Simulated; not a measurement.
# Which axis? Three views of LiGe

LiGe, tetragonal, space group I4₁/a (No. 88), a = 9.745 Å and c = 5.672 Å. The picture shows the structure after relaxing cell and atoms with PBEsol.

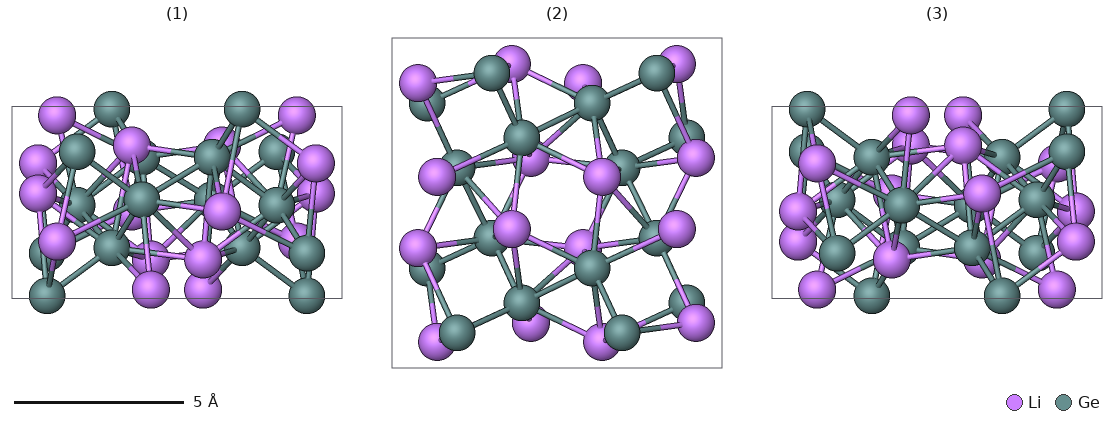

## Questions

1. Which panel looks down c?

## Answers

1. Panel (2). Down c the outline of a tetragonal cell is a square, 9.74 Å on a side. The other two show rectangles of 9.74 by 5.67 Å.

The structure is taken as given: this run doesn't tell whether it is the form that the compound takes at room conditions.

The run (cell relaxation, PBEsol, LiGe, 16 atoms, k-mesh 8×8×8, cutoff 420 eV) took 2.7 min on 4 threads of Arm Neoverse V1, shared host.
